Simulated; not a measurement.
**K: relaxation and set-up runs**

The task: find the equilibrium structure of K, then run the references that a scan would need.

This is K in the fcc structure; at room conditions it is bcc.

Method: DFT r2SCAN, scalar-relativistic, plane waves, PAW.

**1. The system as given**

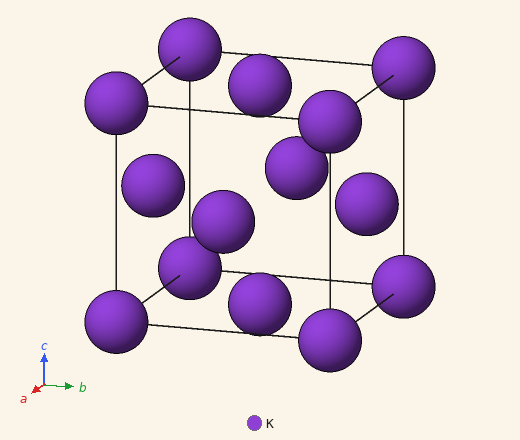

The starting structure, seen slightly off an axis (potassium purple). Atoms on the faces are drawn again on the opposite ones. The cell drawn here is the conventional one.

As a file:

```
K
1.0
     0.00000    3.39187    3.39187
     3.39187    0.00000    3.39187
     3.39187    3.39187    0.00000
K
1
Direct
  0.00000 0.00000 0.00000
```

Source of the structure: the Materials Project (structure only).

**2. Probe: one point at the start**

Input file input.yaml:

```yaml
crystal:
  lattice:
    - [0.0, 3.391872818, 3.391872818]
    - [3.391872818, 0.0, 3.391872818]
    - [3.391872818, 3.391872818, 0.0]
  atoms:
    - { symbol: K, position: [0.0, 0.0, 0.0] }
basis:
  ecutwfc: 500
kpoints:
  mp_grid: { grid: [6, 6, 6] }
hamiltonian:
  xc: r2scan
scf:
  occupations: { method: gaussian, width: 0.1 }
output:
  forces: true
  stress: true
  eigenvalues: true
```

Command:

```
> dft run input.yaml --threads 1 --pin off --max-ram 2048MiB --backend cpu --events-out ev --progress --plain --runs-dir out
```

Standard output, shortened:

```text
[...]
SCF converged after 6 iterations
Free energy (F): -1542.472940 eV
[...]
E sigma→0 (E₀):  -1542.470492 eV
Entropy (-TS):   -0.004897 eV (-4.897 meV/atom)
Fermi energy:    1.463087 eV
[...]
--- Forces (eV/Å), atoms counted from 1 ---
  atom   1  K     -0.00000000    -0.00000000    -0.00000000
[...]
--- Stress (GPa, compression-positive) ---
       -0.044613       0.000000       0.000000
        0.000000      -0.044613      -0.000000
        0.000000      -0.000000      -0.044613
  P = ⅓ Tr σ = -0.0446 GPa (-0.446 kbar)
--- Band table (eV; the first three rows and the last of 16) ---
  k-point 0: bands = ["-32.0391", "-14.7150", "-14.7150", "-14.7150", "-0.6471", "6.1755", "6.1755", "6.1755", "7.4633"]
[...]
```

Wall time 4.5 s (1 thread of Intel Xeon Platinum 8375C at 2.90GHz (Ice Lake), shared host); peak memory 0.53 GiB.

Read-out: pressure 0.0 GPa, largest force 0.00 eV/Å, gap on this mesh none (metal). By this gap the next run takes a mesh of 12×12×12.

**3. Relaxing cell and atoms**

Edit input.yaml of step 2 so:

```diff
@@ -10,3 +10,3 @@
 kpoints:
-  mp_grid: { grid: [6, 6, 6] }
+  mp_grid: { grid: [12, 12, 12] }
 hamiltonian:
@@ -19 +19,10 @@
   eigenvalues: true
+  write_density: true
+  write_potential: true
+  elf: true
+  volumetric_format: npy
+relax:
+  adjacent_minimum: "off"
+  f_tol: 0.005
+  max_steps: 80
+  cell: { stress_tol: 0.05 }
```

Command:

```
> dft run input.yaml --threads 1 --pin off --max-ram 2048MiB --backend cpu --events-out ev --progress --plain --runs-dir out
```

Standard output:

```text
Warning: RAYON_NUM_THREADS=1 ignored (pool sized by the plan → 1); use --threads N
Engine: dft, x86_64-unknown-linux-gnu
Pseudopotentials: kind: paw
Pseudopotential: K, paw, valence charge 9, recommended cutoff 500 eV (meta_gga), K.paw
Functional definition: r2SCAN
  parameter k0 = 0.174
  parameter k1 = 0.065
  parameter a1 = 4.9479
  exchange = r2scan_x(k0 = k0, k1 = k1, a1 = a1)
  correlation = r2scan_c
Crystal: 1 atoms, lattice volume = 78.046 Å³
Basis set: ecut = 500 eV, 1989 PW (Γ), exchange–correlation on 144×144×144 points (64 copies of the dense FFT grid, shifted against one another)
Bands: 9, of which v1, the nominal top of the filled ones, is band 5 counted from 1 (4 counted from 0)
Symmetry: 48 space group operations
Space group: Fm-3m (ITA 225), of the structure as read, at distance tolerance 4.3e-5 Å
k-points: 72 of 1728
Non-local potential: K, projectors of the file, l = 0: 3, l = 1: 2, l = 2: 2
PAW form: soft (Blöchl's): semilocal exchange-correlation on the pseudo side does not see the compensation charge
PAW frozen core: K, regenerated for the run's functional (the file was generated under x = pbe(κ = 0.804, μ = 0.2195149727645171), c = pbe(β = 0.06672455060314922))
PAW one-centre angular grid: K, 302 points (default); XC on 160 Gauss nodes
Initial density: superposition of atomic densities (neutral atoms: chi_scale 0, normalization atom), corrected by the library's trained network
Initial wavefunctions: pseudopotential atomic-orbital guess
Functional: x = r2scan, c = r2scan; τ floored in thin density (d = 2e-4 eV/Å³)
SCF iter   1: F=—  HF=-1542.480656 eV  |F-HF|=—  |Δ(HF+E_count)|=         —  Δρ=2.18e-3  dr2=1.43e-3  dr2_τ=1.30e-4  ethr=1.77e-3  ⟨swp⟩=5.0  Hψ=4781  notcnv=0
preconditioner: auto → Kerker (q_TF=auto, 1.903 Å⁻¹)  [metal: Δε(μ)=0.094 eV  Ē_g=4.348 eV  σ=0.100 eV  W_gap=0.48  n_scr=14 (ndim 8)  ℏωp=4.2 eV  f_vac=0.000  D(μ)=0.71/eV (n_scr^D=0)]
SCF iter   2: F=—  HF=-1542.480129 eV  |F-HF|=—  |Δ(HF+E_count)|=   5.27e-4  Δρ=1.10e-3  dr2=3.75e-4  dr2_τ=1.73e-5  ethr=1.58e-5  ⟨swp⟩=2.3  Hψ=1768  notcnv=0  defer=19
SCF iter   3: F=—  HF=-1542.480613 eV  |F-HF|=—  |Δ(HF+E_count)|=   4.83e-4  Δρ=1.88e-4  dr2=5.16e-5  dr2_τ=3.24e-6  ethr=4.17e-6  ⟨swp⟩=2.5  Hψ=907  notcnv=0  defer=19
SCF iter   4: F=—  HF=-1542.480643 eV  |F-HF|=—  |Δ(HF+E_count)|=   3.08e-5  Δρ=6.92e-5  dr2=9.13e-6  dr2_τ=6.48e-8  ethr=5.74e-7  ⟨swp⟩=1.6  Hψ=675  notcnv=0  defer=19
SCF iter   5: F=—  HF=-1542.480646 eV  |F-HF|=—  |Δ(HF+E_count)|=   2.20e-6  Δρ=1.51e-5  dr2=3.99e-7  dr2_τ=8.97e-9  ethr=1.01e-7  ⟨swp⟩=2.6  Hψ=886  notcnv=0  defer=19
SCF iter   6: F=-1542.480645 eV  HF=-1542.480646 eV  |F-HF|=2.57e-8  |Δ(HF+E_count)|=   1.56e-7  Δρ=3.35e-6  dr2=1.55e-8  dr2_τ=2.59e-10  ethr=1.11e-9  ⟨swp⟩=10.6  Hψ=5259  notcnv=0
SCF 1 converged in 6 iterations: F = -1542.480645 eV  dr2 = 1.55e-8
relax step   1: F+E_penalty+E_count = -1542.48064550 eV  Δ(F+E_penalty+E_count) = +0.000e0 eV  max|allowed force component| = 0.000e0 eV/Å  Δτ_max = 0.0000 Å  P = -0.055 GPa  Ω = 78.046 Å³  (6 SCF iters, dr2 threshold 1.00e-7 eV, accepted)
Crystal: 1 atoms, lattice volume = 77.911 Å³
Initial density: handed on by an earlier stage of this run
Initial wavefunctions: those handed on with the density
iter 1 solved again at ethr=9.58e-9 eV; its pass at ethr=3.10e-3 eV (dr2=8.62e-7 eV) is discarded
SCF iter   1: F=—  HF=-1542.480651 eV  |F-HF|=—  |Δ(HF+E_count)|=         —  Δρ=1.82e-5  dr2=3.25e-7  dr2_τ=1.35e-5  ethr=9.58e-9  ⟨swp⟩=2.0  Hψ=5286  notcnv=0
preconditioner: auto → Kerker (q_TF=auto, 1.904 Å⁻¹)  [metal: Δε(μ)=0.092 eV  Ē_g=4.315 eV  σ=0.100 eV  W_gap=0.48  n_scr=14 (ndim 8)  ℏωp=4.2 eV  f_vac=0.000  D(μ)=0.72/eV (n_scr^D=0)]
SCF iter   2: F=—  HF=-1542.480692 eV  |F-HF|=—  |Δ(HF+E_count)|=   4.09e-5  Δρ=4.99e-6  dr2=1.55e-8  dr2_τ=1.76e-8  ethr=3.61e-9  ⟨swp⟩=2.3  Hψ=1003  notcnv=0
SCF iter   3: F=—  HF=-1542.480692 eV  |F-HF|=—  |Δ(HF+E_count)|=   7.68e-8  Δρ=3.33e-6  dr2=7.97e-9  dr2_τ=6.59e-10  ethr=8.46e-11  ⟨swp⟩=7.8  Hψ=4310  notcnv=0
SCF iter   4: F=-1542.480692 eV  HF=-1542.480692 eV  |F-HF|=4.07e-10  |Δ(HF+E_count)|=   5.99e-9  Δρ=7.84e-7  dr2=8.24e-10  dr2_τ=3.28e-11  ethr=8.46e-11  ⟨swp⟩=6.8  Hψ=3037  notcnv=0
SCF 2 converged in 4 iterations: F = -1542.480692 eV  dr2 = 8.24e-10
relax step   2: F+E_penalty+E_count = -1542.48069219 eV  Δ(F+E_penalty+E_count) = -4.669e-5 eV  max|allowed force component| = 0.000e0 eV/Å  Δτ_max = 0.0000 Å  P = -0.050 GPa  Ω = 77.911 Å³  energy of the carried Pulay correction = +2.773e-6 eV  (4 SCF iters, dr2 threshold 7.61e-9 eV, accepted)
Crystal: 1 atoms, lattice volume = 76.755 Å³
Basis set: ecut = 500 eV, 1917 PW (Γ), exchange–correlation on 144×144×144 points (64 copies of the dense FFT grid, shifted against one another)
iter 1 solved again at ethr=7.33e-7 eV; its pass at ethr=3.10e-3 eV (dr2=6.59e-5 eV) is discarded
SCF iter   1: F=—  HF=-1542.478075 eV  |F-HF|=—  |Δ(HF+E_count)|=         —  Δρ=1.43e-4  dr2=2.32e-5  dr2_τ=1.02e-3  ethr=7.33e-7  ⟨swp⟩=2.0  Hψ=5444  notcnv=0
preconditioner: auto → Kerker (q_TF=auto, 1.909 Å⁻¹)  [metal: Δε(μ)=0.093 eV  Ē_g=4.343 eV  σ=0.100 eV  W_gap=0.48  n_scr=14 (ndim 8)  ℏωp=4.2 eV  f_vac=0.000  D(μ)=0.72/eV (n_scr^D=0)]
SCF iter   2: F=—  HF=-1542.480890 eV  |F-HF|=—  |Δ(HF+E_count)|=   2.81e-3  Δρ=3.94e-5  dr2=1.09e-6  dr2_τ=1.02e-6  ethr=2.58e-7  ⟨swp⟩=2.3  Hψ=1319  notcnv=0
SCF iter   3: F=—  HF=-1542.480894 eV  |F-HF|=—  |Δ(HF+E_count)|=   3.92e-6  Δρ=2.66e-5  dr2=5.33e-7  dr2_τ=4.17e-8  ethr=1.21e-8  ⟨swp⟩=2.0  Hψ=978  notcnv=0
SCF iter   4: F=—  HF=-1542.480894 eV  |F-HF|=—  |Δ(HF+E_count)|=   3.53e-7  Δρ=7.44e-6  dr2=7.17e-8  dr2_τ=3.13e-9  ethr=5.92e-9  ⟨swp⟩=2.0  Hψ=909  notcnv=0
SCF iter   5: F=—  HF=-1542.480894 eV  |F-HF|=—  |Δ(HF+E_count)|=   5.40e-8  Δρ=6.14e-6  dr2=2.40e-8  dr2_τ=3.70e-9  ethr=7.96e-10  ⟨swp⟩=2.0  Hψ=907  notcnv=0
SCF iter   6: F=—  HF=-1542.480894 eV  |F-HF|=—  |Δ(HF+E_count)|=   4.95e-8  Δρ=2.86e-6  dr2=6.84e-9  dr2_τ=7.22e-10  ethr=2.67e-10  ⟨swp⟩=2.4  Hψ=920  notcnv=0
SCF iter   7: F=—  HF=-1542.480894 eV  |F-HF|=—  |Δ(HF+E_count)|=   5.64e-9  Δρ=8.97e-7  dr2=7.77e-10  dr2_τ=7.38e-11  ethr=7.60e-11  ⟨swp⟩=2.6  Hψ=978  notcnv=0
SCF iter   8: F=—  HF=-1542.480894 eV  |F-HF|=—  |Δ(HF+E_count)|=  3.09e-10  Δρ=6.29e-7  dr2=4.09e-10  dr2_τ=3.27e-11  ethr=8.64e-12  ⟨swp⟩=1.5  Hψ=691  notcnv=0
SCF iter   9: F=—  HF=-1542.480894 eV  |F-HF|=—  |Δ(HF+E_count)|=  3.12e-10  Δρ=1.38e-7  dr2=1.92e-11  dr2_τ=1.73e-12  ethr=4.55e-12  ⟨swp⟩=2.2  Hψ=928  notcnv=0
SCF iter  10: F=-1542.480894 eV  HF=-1542.480894 eV  |F-HF|=2.27e-13  |Δ(HF+E_count)|=  1.09e-11  Δρ=1.31e-8  dr2=2.86e-13  dr2_τ=6.04e-15  ethr=1.00e-12  ⟨swp⟩=5.0  Hψ=2140  notcnv=0
SCF 3 converged in 10 iterations: F = -1542.480894 eV  dr2 = 2.86e-13
relax step   3: F+E_penalty+E_count = -1542.48089421 eV  Δ(F+E_penalty+E_count) = -2.020e-4 eV  max|allowed force component| = 0.000e0 eV/Å  Δτ_max = 0.0000 Å  P = +0.001 GPa  Ω = 76.755 Å³  energy of the carried Pulay correction = +2.682e-5 eV  (10 SCF iters, accepted)
Initial wavefunctions: pseudopotential atomic-orbital guess (no wavefunctions were taken with the density)
iter 1 solved again at ethr=6.63e-8 eV; its pass at ethr=3.10e-3 eV (dr2=5.97e-6 eV) is discarded
SCF iter   1: F=—  HF=-1542.480869 eV  |F-HF|=—  |Δ(HF+E_count)|=         —  Δρ=1.08e-5  dr2=8.11e-9  dr2_τ=3.99e-8  ethr=6.63e-8  ⟨swp⟩=3.2  Hψ=6905  notcnv=0
preconditioner: auto → Kerker (q_TF=auto, 1.909 Å⁻¹)  [metal: Δε(μ)=0.093 eV  Ē_g=4.340 eV  σ=0.100 eV  W_gap=0.48  n_scr=14 (ndim 8)  ℏωp=4.2 eV  f_vac=0.000  D(μ)=0.72/eV (n_scr^D=0)]
SCF iter   2: F=—  HF=-1542.480869 eV  |F-HF|=—  |Δ(HF+E_count)|=   3.78e-7  Δρ=5.74e-6  dr2=2.26e-9  dr2_τ=2.31e-9  ethr=9.01e-11  ⟨swp⟩=2.4  Hψ=973  notcnv=0
SCF iter   3: F=-1542.480869 eV  HF=-1542.480869 eV  |F-HF|=3.18e-12  |Δ(HF+E_count)|=   5.39e-9  Δρ=7.12e-8  dr2=4.23e-12  dr2_τ=1.29e-12  ethr=1.00e-12  ⟨swp⟩=4.7  Hψ=3301  notcnv=0
SCF 4 converged in 3 iterations: F = -1542.480869 eV  dr2 = 4.23e-12
relax step   4: F+E_penalty+E_count = -1542.48086875 eV  Δ(F+E_penalty+E_count) = +2.547e-5 eV  max|allowed force component| = 0.000e0 eV/Å  Δτ_max = 0.0000 Å  P = +0.001 GPa  Ω = 76.755 Å³  stress off target by 5.77e-4 GPa  SCF on the basis re-selected at this cell (its energy is not comparable with the rows above)  (3 SCF iters)
basis re-selected at this cell: Δ(F+E_penalty+E_count) = +2.547e-5 eV, ΔP = -0.000 GPa vs the last step (what re-selecting the basis moved, of the pressure what is left beyond the Pulay correction that the steps carried, after the strain that the cell walked since its last selection, with what the two solves' SCF thresholds leave and, on support functions, any second-order correction that the steps lacked; it is no measure of the basis error at this ecutwfc). This SCF's stress stands 5.77e-4 GPa from its target on what of the cell is left free (relax.cell.stress_tol is 5.00e-2 GPa) and its largest allowed force component is 0.00e0 eV/Å (relax.f_tol is 5.00e-3 eV/Å): within both
SCF converged after 3 iterations
Free energy (F): -1542.480869 eV
Harris-Foulkes:  -1542.480869 eV  (|F-HF|=3.18e-12)
Internal energy: -1542.477291 eV  (E = F + TS)
E sigma→0 (E₀):  -1542.479080 eV
Entropy (-TS):   -0.003578 eV (-3.578 meV/atom)
Fermi energy:    1.621660 eV
--- Per-component energies (eV) ---
  E_band       = -151.110659
  E_kinetic    = 252.152338
  E_local      = -763.448080  (includes V_loc(G=0)·N_el)
  E_nonlocal   = 12.761088
  E_hartree    = 272.701910
  E_xc         = -132.206313
  E_vxc        = -183.998572  (∫ρ·V_xc dr)
  E_paw        = -787.893255  (= ΣΔE_a)
  E_vpaw       = -25.167056  (= ΣTr[D̂ρ^β])
  E_aug_tail   = -0.000002  (compensation charges beyond the density's cutoff)
  E_vtau       = 11.185750  (kinetic-family band-sum trace: ∫τ·v_τ [+ j·A + Jᵃ·Aᵃ] dr)
  E_ewald      = -396.348792
  E_core_change = -0.196185  (= ΣΔE_core)
  E_smearing   = -0.003578  (= −TS)
  E_closure    = 0.000000  (closes the sum)
  Σ components = -1542.480869   (vs F -1542.480869, Δ=0.00e0)
--- Forces (eV/Å), atoms counted from 1 ---
  atom   1  K      0.00000000    -0.00000000     0.00000000
  max |Σ_I F_I| component: 7.56e-31 eV/Å
--- Stress (GPa, compression-positive) ---
        0.000577       0.000000       0.000000
        0.000000       0.000577       0.000000
        0.000000       0.000000       0.000577
  P = ⅓ Tr σ = 0.0006 GPa (0.006 kbar)
--- Band table (eV; the first three rows and the last of 72) ---
  k-point 0: bands = ["-31.9627", "-14.6377", "-14.6377", "-14.6377", "-0.6060", "6.2567", "6.2567", "6.2567", "7.5556"]
  k-point 1: bands = ["-31.9625", "-14.6418", "-14.6383", "-14.6383", "-0.5217", "5.9915", "6.2882", "6.2882", "7.4746"]
  k-point 2: bands = ["-31.9619", "-14.6530", "-14.6398", "-14.6398", "-0.2718", "5.3736", "6.3402", "6.3402", "7.3499"]
  k-point 71: bands = ["-31.9584", "-14.6771", "-14.6771", "-14.6602", "3.1427", "3.4492", "3.4492", "5.0155", "8.0558"]
--- Relaxed structure (3 steps of the walk, 3 accepted, 1 SCFs on fresh bases) ---
  F+E_penalty+E_count = -1542.48086875 eV   max|allowed force component| = 0.000e0 eV/Å   (the final SCF, on the basis selected at the relaxed cell)
  cell:  # Å, volume = 76.7550 Å³
    - [-8.20832588424274e-34, 3.3730716274256642, 3.3730716274256642]
    - [3.3730716274256642, -2.3486480464128095e-34, 3.3730716274256642]
    - [3.3730716274256642, 3.3730716274256642, -2.308840452405814e-34]
  atoms:
    - { symbol: K, position: [0.0, 0.0, 0.0] }
```

It took 33 s on 1 thread of Intel Xeon Platinum 8375C at 2.90GHz (Ice Lake), shared host; peak memory 0.65 GiB.

Relaxation path:

```
step  energy from step 1 (eV/cell)  largest force component (eV/Å)  pressure (GPa)  volume (Å³)
   1                        0.0000                          0.0000           -0.06        78.05
   2                        0.0000                          0.0000           -0.05        77.91
   3                       -0.0002                          0.0000            0.00        76.76
   4                       -0.0002                          0.0000            0.00        76.76
```

Step 1 is the start. Step 4 repeats the geometry before it on a plane-wave basis chosen anew for that cell, so its energy need not be comparable with the rows above.

Lengths and angles in the start's conventional setting:

|  | before | after | change |
| --- | --- | --- | --- |
| a (Å) | 6.784 | 6.746 | -0.6 % |
| b (Å) | 6.784 | 6.746 | -0.6 % |
| c (Å) | 6.784 | 6.746 | -0.6 % |
| volume (Å³/atom) | 78.05 | 76.76 | -1.7 % |
| shortest distance (Å) | 4.797 | 4.770 | -0.6 % |
| space group (0.01 Å) | Fm-3m | Fm-3m | same |

Forces and stress were held to the start's 48 operations: a distortion of lower symmetry was not tested.

Axes a, b and c in the maps are those of this run's conventional cell (a, b, c = 6.746, 6.746, 6.746 Å).

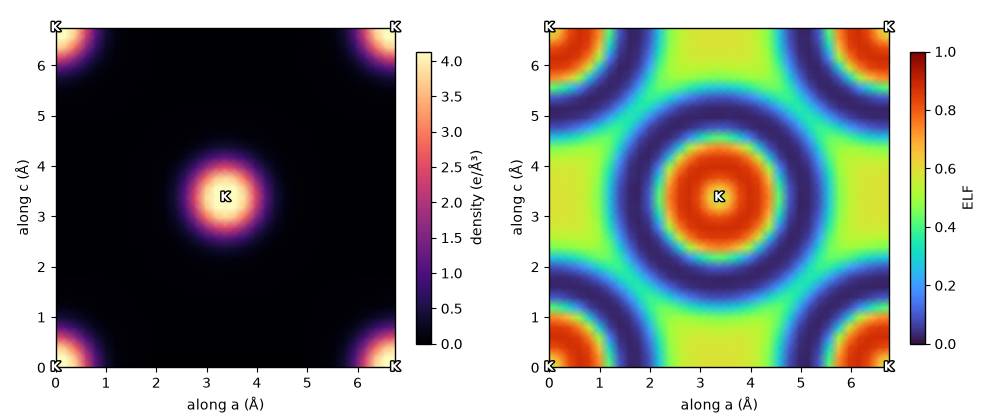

Density (left) and ELF (right) in a lattice plane of the grid's cell (edges 6.75 and 6.75 Å, at 0.000 of the third edge), which holds K. Only atoms in the plane are labelled. Both are smooth fields of the valence electrons: close to the nuclei they are not physical.

**4. The zero of the map**

Input file input.yaml:

```yaml
crystal:
  lattice:
    - [0.0, 3.3730716274, 3.3730716274]
    - [3.3730716274, 0.0, 3.3730716274]
    - [3.3730716274, 3.3730716274, 0.0]
  atoms:
    - { symbol: K, position: [0.0, 0.0, 0.0] }
basis:
  ecutwfc: 500
kpoints:
  mp_grid: { grid: [12, 12, 12] }
hamiltonian:
  xc: r2scan
scf:
  occupations: { method: gaussian, width: 0.15 }
output:
  forces: true
  stress: true
  eigenvalues: true
```

Command:

```
> dft run input.yaml --threads 1 --pin off --max-ram 2048MiB --backend cpu --events-out ev --progress --plain --runs-dir out
```

Standard output, shortened:

```text
Warning: RAYON_NUM_THREADS=1 ignored (pool sized by the plan → 1); use --threads N
[...]
[... 3 set-up lines as earlier in the session ...]
[...]
Crystal: 1 atoms, lattice volume = 76.755 Å³
Basis set: ecut = 500 eV, 1917 PW (Γ), exchange–correlation on 144×144×144 points (64 copies of the dense FFT grid, shifted against one another)
Bands: 9, of which v1, the nominal top of the filled ones, is band 5 counted from 1 (4 counted from 0)
[... 1 set-up line as earlier in the session ...]
Space group: Fm-3m (ITA 225), of the structure as read, at distance tolerance 4.2e-5 Å
k-points: 72 of 1728
[...]
SCF iter   1: F=—  HF=-1542.483013 eV  |F-HF|=—  |Δ(HF+E_count)|=         —  Δρ=2.20e-3  dr2=1.41e-3  dr2_τ=1.32e-4  ethr=1.77e-3  ⟨swp⟩=4.9  Hψ=4714  notcnv=0
[...]
SCF iter   6: F=-1542.483085 eV  HF=-1542.483085 eV  |F-HF|=1.73e-8  |Δ(HF+E_count)|=   4.32e-9  Δρ=3.04e-6  dr2=1.21e-8  dr2_τ=2.35e-10  ethr=1.11e-9  ⟨swp⟩=6.5  Hψ=3944  notcnv=0
[...]
SCF converged after 6 iterations
Free energy (F): -1542.483085 eV
[...]
E sigma→0 (E₀):  -1542.479150 eV
Entropy (-TS):   -0.007870 eV (-7.870 meV/atom)
Fermi energy:    1.632039 eV
[...]
--- Forces (eV/Å), atoms counted from 1 ---
  atom   1  K      0.00000000     0.00000000     0.00000000
[...]
--- Stress (GPa, compression-positive) ---
        0.002335      -0.000000      -0.000000
       -0.000000       0.002335       0.000000
       -0.000000      -0.000000       0.002335
  P = ⅓ Tr σ = 0.0023 GPa (0.023 kbar)
--- Band table (eV; the first three rows and the last of 72) ---
  k-point 0: bands = ["-31.9628", "-14.6378", "-14.6378", "-14.6378", "-0.6060", "6.2567", "6.2567", "6.2567", "7.5555"]
[...]
```

Wall time 7.3 s (1 thread of Intel Xeon Platinum 8375C at 2.90GHz (Ice Lake), shared host); peak memory 0.6 GiB.

(Part 1 of 2 ends here.)
